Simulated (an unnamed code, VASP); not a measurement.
# ZnCr2S4 (Kalininite): VASP beside the unnamed code

One calculation is typed for both programs; each brings its own data sets and cutoff. How far apart do they land?

Main program and level: unnamed code; plane waves, with VASP 6.6.1 beside it; single point at PBE, DFT+U.

In doubt: warnings of the run leave room for a lower electronic state, so energies may not be the lowest and differences between runs may mislead.

**1. Starting point**

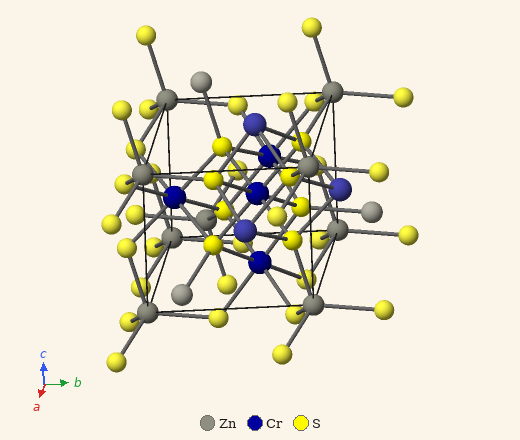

The starting structure, seen slightly off an axis (zinc grey, chromium blue, sulfur yellow). Some periodic images of atoms are drawn too.

Coordinates:

```cif
data_structure
_symmetry_space_group_name_H-M 'Fd-3m:1'
_symmetry_Int_Tables_number 227
_cell_length_a 9.9860
_cell_length_b 9.9860
_cell_length_c 9.9860
_cell_angle_alpha 90.000
_cell_angle_beta 90.000
_cell_angle_gamma 90.000
_cell_volume 995.81
loop_
_atom_site_label
_atom_site_type_symbol
_atom_site_symmetry_multiplicity
_atom_site_Wyckoff_symbol
_atom_site_fract_x
_atom_site_fract_y
_atom_site_fract_z
_atom_site_occupancy
Zn1 Zn 8 b 0.00000 0.00000 0.50000 1
Cr1 Cr 16 c 0.12500 0.12500 0.12500 1
S1 S 32 e 0.38420 0.88420 0.38420 1
```

**2. VASP: single point, PBE, DFT+U**

With cell and atoms fixed, the geometry can't cause a difference; cores, projectors, grids and the points listed under the comparison can.

Lines of VASP's logs that name or quote its potential files are left out.

The input, INCAR:

```
SYSTEM = ZnCr2S4
PREC = Normal
ENCUT = 350
EDIFF = 1E-06
NELM = 150
ISMEAR = -1
SIGMA = 0.1
LREAL = .FALSE.
ALGO = Normal
GGA = PE
NBANDS = 77
ISPIN = 2
MAGMOM = 0 0 3 3 -3 -3 0 0 0 0 0 0 0 0
LDAU = .TRUE.
LDAUTYPE = 2
LDAUL = -1 2 -1
LDAUU = 0 3.5 0
LDAUJ = 0 0 0
LDAUPRINT = 1
LASPH = .TRUE.
LMAXMIX = 4
LORBIT = 11
LWAVE = .FALSE.
LCHARG = .TRUE.
KPAR = 4
AMIX = 0.2
BMIX = 1E-04
AMIX_MAG = 0.8
BMIX_MAG = 1E-04
```

The input, POSCAR:

```
ZnCr2S4
1.0
    0.0000000000      4.9930000000      4.9930000000
    4.9930000000      0.0000000000      4.9930000000
    4.9930000000      4.9930000000      0.0000000000
Zn Cr S
2 4 8
Direct
    0.0000000000      0.0000000000      0.0000000000
    0.2500000000      0.2500000000      0.2500000000
    0.6250000000      0.6250000000      0.6250000000
    0.1250000000      0.6250000000      0.6250000000
    0.6250000000      0.6250000000      0.1250000000
    0.6250000000      0.1250000000      0.6250000000
    0.3842000000      0.3842000000      0.3842000000
    0.4026000000      0.8658000000      0.8658000000
    0.3842000000      0.3842000000      0.8474000000
    0.8658000000      0.4026000000      0.8658000000
    0.8474000000      0.3842000000      0.3842000000
    0.8658000000      0.8658000000      0.8658000000
    0.3842000000      0.8474000000      0.3842000000
    0.8658000000      0.8658000000      0.4026000000
```

The input, KPOINTS:

```
Automatic mesh
0
Gamma
4 4 4
0 0 0
```

The projector-augmented-wave data sets are Zn, Cr_pv and S (PBE family, release 64).

Run with:

```bash
> mpirun -np 4 vasp_std
```

Numbers of over 12 decimals in the logs are rounded to 6 here.

Output:

```text
[banner, memory and clock lines left out]
running    4 mpi-ranks, on    1 nodes
 distrk:  each k-point on    1 cores,    4 groups
 distr:  one band on    1 cores,    1 groups

 POSCAR found type information on POSCAR ZnCrS
 POSCAR found :  3 types and      14 ions
 LDA part: xc-table for (Slater+PW92), standard interpolation
 POSCAR, INCAR and KPOINTS ok, starting setup
 FFT: planning ... GRIDC
 FFT: planning ... GRID_SOFT
 FFT: planning ... GRID
 WAVECAR not read
 entering main loop
       N       E                     dE             d eps       ncg     rms          rms(c)
DAV:   1     0.112381626882E+04    0.11238E+04   -0.47716E+04  4316   0.127E+03
DAV:   2     0.809140366718E+02   -0.10429E+04   -0.99651E+03  4020   0.395E+02
DAV:   3    -0.696125155316E+02   -0.15053E+03   -0.14335E+03  4804   0.145E+02
DAV:   4    -0.788824747985E+02   -0.92700E+01   -0.91806E+01  4784   0.352E+01
DAV:   5    -0.791165858529E+02   -0.23411E+00   -0.23369E+00  4896   0.594E+00    0.309E+01
DAV:   6    -0.746259586553E+02    0.44906E+01   -0.35336E+01  5422   0.362E+01    0.195E+01
DAV:   7    -0.750944083035E+02   -0.46845E+00   -0.49171E+00  5684   0.174E+01    0.154E+01
DAV:   8    -0.751906026505E+02   -0.96194E-01   -0.25018E+00  5415   0.844E+00    0.102E+01
DAV:   9    -0.753531871455E+02   -0.16258E+00   -0.12670E+00  5219   0.886E+00    0.327E+00
DAV:  10    -0.753670470924E+02   -0.13860E-01   -0.53004E-02  5072   0.261E+00    0.152E+00
DAV:  11    -0.753625102846E+02    0.45368E-02   -0.34073E-02  5161   0.187E+00    0.665E-01
DAV:  12    -0.753623216759E+02    0.18861E-03   -0.12329E-02  4760   0.542E-01    0.480E-01
DAV:  13    -0.753625951564E+02   -0.27348E-03   -0.22907E-03  5569   0.223E-01    0.212E-01
DAV:  14    -0.753627549349E+02   -0.15978E-03   -0.31459E-04  5856   0.905E-02    0.166E-01
DAV:  15    -0.753628722152E+02   -0.11728E-03   -0.15784E-04  5371   0.842E-02    0.552E-02
DAV:  16    -0.753628930744E+02   -0.20859E-04   -0.50097E-05  4680   0.314E-02    0.201E-02
DAV:  17    -0.753628945253E+02   -0.14508E-05   -0.74926E-06  4795   0.102E-02    0.163E-02
DAV:  18    -0.753628943791E+02    0.14622E-06   -0.31587E-07  2811   0.375E-03
   1 F= -.75362894E+02 E0= -.75362613E+02  d E =-.563157E-03  mag=     0.0000
```

From OUTCAR (step 2):

```text
ion  position               nearest neighbor table
   1  0.000  0.000  0.000-   8 2.32  10 2.32  12 2.32  14 2.32
   2  0.250  0.250  0.250-   7 2.32   9 2.32  11 2.32  13 2.32
   3  0.625  0.625  0.625-   8 2.41   9 2.41  10 2.41  11 2.41  13 2.41  14 2.41
   4  0.125  0.625  0.625-   9 2.41  14 2.41  10 2.41  12 2.41  13 2.41   7 2.41
   5  0.625  0.625  0.125-   8 2.41  10 2.41  11 2.41  13 2.41  12 2.41   7 2.41
   6  0.625  0.125  0.625-   9 2.41  14 2.41   7 2.41  11 2.41  12 2.41   8 2.41
   7  0.384  0.384  0.384-   2 2.32   4 2.41   5 2.41   6 2.41
   8  0.403  0.866  0.866-   1 2.32   5 2.41   3 2.41   6 2.41
   9  0.384  0.384  0.847-   2 2.32   4 2.41   6 2.41   3 2.41
  10  0.866  0.403  0.866-   1 2.32   5 2.41   4 2.41   3 2.41
  11  0.847  0.384  0.384-   2 2.32   5 2.41   3 2.41   6 2.41
  12  0.866  0.866  0.866-   1 2.32   4 2.41   5 2.41   6 2.41
  13  0.384  0.847  0.384-   2 2.32   5 2.41   4 2.41   3 2.41
  14  0.866  0.866  0.403-   1 2.32   4 2.41   6 2.41   3 2.41

  LATTYP: Found a face centered cubic cell.
 ALAT       =     9.9860000000

 Subroutine GETGRP returns: Found 48 space group operations
 (whereof 24 operations were pure point group operations)

The static configuration has the point symmetry T_d .
 The point group associated with its full space group is O_h .

 Found     13 irreducible k-points:

   k-points           NKPTS =     13   k-points in BZ     NKDIM =     13   number of bands    NBANDS=     77

   dimension x,y,z NGX =    32 NGY =   32 NGZ =   32
   dimension x,y,z NGXF=    64 NGYF=   64 NGZF=   64

   ENCUT  =  350.0 eV  25.72 Ry    5.07 a.u.  10.77 10.77 10.77*2*pi/ulx,y,z

   NELECT =     120.0000    total number of electrons

 k-points in reciprocal lattice and weights: Automatic mesh
   0.00000000  0.00000000  0.00000000       0.016
   0.25000000  0.00000000  0.00000000       0.125
   0.50000000  0.00000000  0.00000000       0.062
   0.25000000  0.25000000  0.00000000       0.062
   0.00000000  0.25000000  0.25000000       0.031
   0.50000000  0.25000000  0.00000000       0.250
   0.00000000  0.50000000  0.25000000       0.125
  -0.25000000  0.25000000  0.00000000       0.125
   0.00000000 -0.25000000  0.25000000       0.062
   0.50000000  0.50000000  0.00000000       0.031
   0.00000000  0.50000000  0.50000000       0.016
  -0.25000000  0.50000000  0.25000000       0.062
   0.50000000  0.25000000 -0.25000000       0.031

atom =   3  type =  2  l = 2

 onsite density matrix

spin component  1

  0.9142 -0.0030 -0.0043 -0.0037 -0.0019
 -0.0030  0.9134  0.0058 -0.0030 -0.0101
 -0.0043  0.0058  0.3791  0.0038 -0.0081
 -0.0037 -0.0030  0.0038  0.9142  0.0028
 -0.0019 -0.0101 -0.0081  0.0028  0.3885

spin component  2

  0.0303 -0.0006  0.0021 -0.0002 -0.0004
 -0.0006  0.0337 -0.0002 -0.0006  0.0004
  0.0021 -0.0002  0.2175 -0.0007  0.0041
 -0.0002 -0.0006 -0.0007  0.0303 -0.0020
 -0.0004  0.0004  0.0041 -0.0020  0.2128

 occupancies and eigenvectors

  o =  0.0299  v =  0.0000  0.0000  0.0000  0.0000  0.0000  0.6880  0.2310 -0.0050  0.6880  0.0087      0.0000  0.0000  0.0000  0.0000  0.0000  0.0000  0.0000  0.0000  0.0000  0.0000
  o =  0.0305  v =  0.0000  0.0000  0.0000  0.0000  0.0000  0.7071  0.0000 -0.0105 -0.7071 -0.0061      0.0000  0.0000  0.0000  0.0000  0.0000  0.0000  0.0000  0.0000  0.0000  0.0000
  o =  0.0339  v =  0.0000  0.0000  0.0000  0.0000  0.0000  0.1633 -0.9730 -0.0025  0.1633  0.0044      0.0000  0.0000  0.0000  0.0000  0.0000  0.0000  0.0000  0.0000  0.0000  0.0000
  o =  0.2105  v =  0.0000  0.0000  0.0000  0.0000  0.0000 -0.0077  0.0026 -0.5000 -0.0077  0.8660      0.0000  0.0000  0.0000  0.0000  0.0000  0.0000  0.0000  0.0000  0.0000  0.0000
  o =  0.2199  v =  0.0000  0.0000  0.0000  0.0000  0.0000  0.0086  0.0000  0.8660 -0.0086  0.5000      0.0000  0.0000  0.0000  0.0000  0.0000  0.0000  0.0000  0.0000  0.0000  0.0000
  o =  0.3744  v = -0.0086  0.0000 -0.8660  0.0086 -0.5000  0.0000  0.0000  0.0000  0.0000  0.0000      0.0000  0.0000  0.0000  0.0000  0.0000  0.0000  0.0000  0.0000  0.0000  0.0000
  o =  0.3929  v =  0.0009 -0.0223  0.4999  0.0009 -0.8658  0.0000  0.0000  0.0000  0.0000  0.0000      0.0000  0.0000  0.0000  0.0000  0.0000  0.0000  0.0000  0.0000  0.0000  0.0000
  o =  0.9075  v = -0.5803 -0.5713 -0.0059 -0.5803  0.0102  0.0000  0.0000  0.0000  0.0000  0.0000      0.0000  0.0000  0.0000  0.0000  0.0000  0.0000  0.0000  0.0000  0.0000  0.0000
  o =  0.9167  v = -0.4041  0.8204  0.0095 -0.4041 -0.0165  0.0000  0.0000  0.0000  0.0000  0.0000      0.0000  0.0000  0.0000  0.0000  0.0000  0.0000  0.0000  0.0000  0.0000  0.0000
  o =  0.9179  v =  0.7071  0.0000 -0.0105 -0.7071 -0.0061  0.0000  0.0000  0.0000  0.0000  0.0000      0.0000  0.0000  0.0000  0.0000  0.0000  0.0000  0.0000  0.0000  0.0000  0.0000

atom =   4  type =  2  l = 2

 onsite density matrix

spin component  1

  0.9142  0.0030  0.0043 -0.0037  0.0019
  0.0030  0.9134  0.0058  0.0030 -0.0101
  0.0043  0.0058  0.3791 -0.0038 -0.0081
[...]
o =  0.9179  v =  0.0000  0.0000  0.0000  0.0000  0.0000  0.7071  0.0000  0.0105  0.7071  0.0061      0.0000  0.0000  0.0000  0.0000  0.0000  0.0000  0.0000  0.0000  0.0000  0.0000

 average (electrostatic) potential at core
       1 -33.9926       2 -33.9926       3 -71.4712       4 -71.4712       5 -71.4712
       6 -71.4712       7 -86.0378       8 -86.0378       9 -86.0378      10 -86.0378
      11 -86.0378      12 -86.0378      13 -86.0378      14 -86.0378

 E-fermi :   5.4462

 spin component 1
 k-point     1 :       0.0000    0.0000    0.0000
  band No.  band energies     occupation
    ...
     56       3.3180      1.00000
     57       3.4953      1.00000
     58       4.7679      0.99887
     59       4.7698      0.99885
     60       4.7721      0.99882
     61       6.6697      0.00000
     62       6.9082      0.00000
     63       7.0720      0.00000
     64       7.1788      0.00000
     65       7.4109      0.00000
    ...

 k-point     2 :       0.2500    0.0000    0.0000
  band No.  band energies     occupation
    ...
     56       3.4609      1.00000
     57       3.4613      1.00000
     58       3.8732      1.00000
     59       4.6517      0.99965
     60       4.6846      0.99951
     61       6.7800      0.00000
     62       6.8767      0.00000
     63       7.0777      0.00000
     64       7.1362      0.00000
     65       7.1919      0.00000
    ...

 k-point     3 :       0.5000    0.0000    0.0000
  band No.  band energies     occupation
    ...
     56       3.5801      1.00000
     57       3.6174      1.00000
     58       3.8938      1.00000
     59       4.4009      0.99997
     60       4.4090      0.99997
     61       6.6900      0.00000
     62       6.8028      0.00000
     63       6.9244      0.00000
     64       6.9753      0.00000
     65       7.4451      0.00000
    ...

 k-point     4 :       0.2500    0.2500    0.0000
  band No.  band energies     occupation
    ...
     56       3.4175      1.00000
     57       3.4398      1.00000
     58       3.8809      1.00000
     59       4.4909      0.99993
     60       4.4975      0.99992
     61       6.5677      0.00001
     62       6.5779      0.00001
     63       7.1885      0.00000
     64       7.3214      0.00000
     65       7.3922      0.00000
    ...

 k-point     5 :       0.0000    0.2500    0.2500
  band No.  band energies     occupation
    ...
     56       3.3875      1.00000
     57       3.4327      1.00000
     58       3.8571      1.00000
     59       4.4638      0.99995
     60       4.5456      0.99988
     61       6.4607      0.00004
     62       6.7004      0.00000
     63       7.0408      0.00000
     64       7.1676      0.00000
     65       7.3048      0.00000
    ...

 k-point     6 :       0.5000    0.2500    0.0000
  band No.  band energies     occupation
    ...
     56       3.3770      1.00000
     57       3.7375      1.00000
     58       3.7849      1.00000
     59       4.0164      1.00000
     60       4.2878      0.99999
     61       6.4358      0.00005
     62       6.4472      0.00004
     63       6.9909      0.00000
     64       7.1940      0.00000
     65       7.7342      0.00000
    ...

  Total        6.4768513      6.2535884      6.2535884      0.0000000      0.0000000      0.0000000
  in kB       41.6830809     40.2462279     40.2462279      0.0000000      0.0000000      0.0000000
  external PRESSURE =      40.7251789 kB  Pullay stress =       0.0000000 kB

  energy-cutoff  :      350.00
  volume of cell :      248.95
      direct lattice vectors                 reciprocal lattice vectors
     0.000000000  4.993000000  4.993000000    -0.100140196  0.100140196  0.100140196
     4.993000000  0.000000000  4.993000000     0.100140196 -0.100140196  0.100140196
     4.993000000  4.993000000  0.000000000     0.100140196  0.100140196 -0.100140196

 POSITION                                       TOTAL-FORCE (eV/Angst)
 -----------------------------------------------------------------------------------
      0.00000      0.00000      0.00000        -0.000000     -0.000000     -0.000000
      2.49650      2.49650      2.49650        -0.000000     -0.000000     -0.000000
      6.24125      6.24125      6.24125        -0.000000     -0.000000     -0.000000
      6.24125      3.74475      3.74475        -0.000000     -0.000000     -0.000000
      3.74475      3.74475      6.24125        -0.000000     -0.000000     -0.000000
      3.74475      6.24125      3.74475        -0.000000     -0.000000     -0.000000
      3.83662      3.83662      3.83662        -0.142077     -0.111533     -0.111533
      8.64588      6.33312      6.33312         0.142077     -0.111533     -0.111533
      6.14938      6.14938      3.83662         0.142077      0.111533     -0.111533
      6.33312      8.64588      6.33312        -0.142077      0.111533     -0.111533
      3.83662      6.14938      6.14938        -0.142077      0.111533      0.111533
      8.64588      8.64588      8.64588         0.142077      0.111533      0.111533
      6.14938      3.83662      6.14938         0.142077     -0.111533      0.111533
      6.33312      6.33312      8.64588        -0.142077     -0.111533      0.111533
 -----------------------------------------------------------------------------------
    total drift:                                0.000000      0.000000      0.000000

  FREE ENERGIE OF THE ION-ELECTRON SYSTEM (eV)
  ---------------------------------------------------
  free  energy   TOTEN  =       -75.3628943791 eV

  energy  without entropy=      -75.3623312221  energy(sigma->0) =      -75.36261280

 total charge
# of ion       s       p       d       tot
------------------------------------------
    1        0.523   0.484   9.791  10.798
    2        0.523   0.484   9.791  10.798
    3        0.289   6.292   4.008  10.589
    4        0.289   6.292   4.008  10.589
    5        0.289   6.292   4.008  10.589
    6        0.289   6.292   4.008  10.589
    7        1.322   2.452   0.000   3.774
    8        1.322   2.452   0.000   3.774
    9        1.322   2.452   0.000   3.774
   10        1.322   2.452   0.000   3.774
   11        1.322   2.452   0.000   3.774
   12        1.322   2.452   0.000   3.774
   13        1.322   2.452   0.000   3.774
   14        1.322   2.452   0.000   3.774
--------------------------------------------------
tot         12.777  45.753  35.615  94.145

 magnetization (x)
# of ion       s       p       d       tot
------------------------------------------
    1        0.000   0.000   0.000   0.000
    2        0.000   0.000   0.000   0.000
    3        0.026   0.031   2.977   3.035
    4        0.026   0.031   2.977   3.035
    5       -0.026  -0.031  -2.977  -3.035
    6       -0.026  -0.031  -2.977  -3.035
    7        0.003   0.030   0.000   0.033
    8        0.003   0.030   0.000   0.033
    9       -0.003  -0.030   0.000  -0.033
   10       -0.003  -0.030   0.000  -0.033
   11        0.003   0.030   0.000   0.033
   12        0.003   0.030   0.000   0.033
   13       -0.003  -0.030   0.000  -0.033
   14       -0.003  -0.030   0.000  -0.033
--------------------------------------------------
tot          0.000   0.000   0.000   0.000

[... 6 further parts left out ...]
```

The run ends at a pressure of 4.07 GPa, with forces up to 0.21 eV/Å.

(Part 1 of 2 ends here.)

[Lines on the potential files, build, host, timing and source positions are cut from VASP's logs without a mark.]

[Logs are printed without paths, hosts, clocks, repeated set-up lines and the standing remarks that a program may print on its own settings, such as how far it seeks lower states.]

[Hosts, paths, dates, database ids (printed as entryN), source tags and the programs' standing remarks are cut or masked in the printed files.]
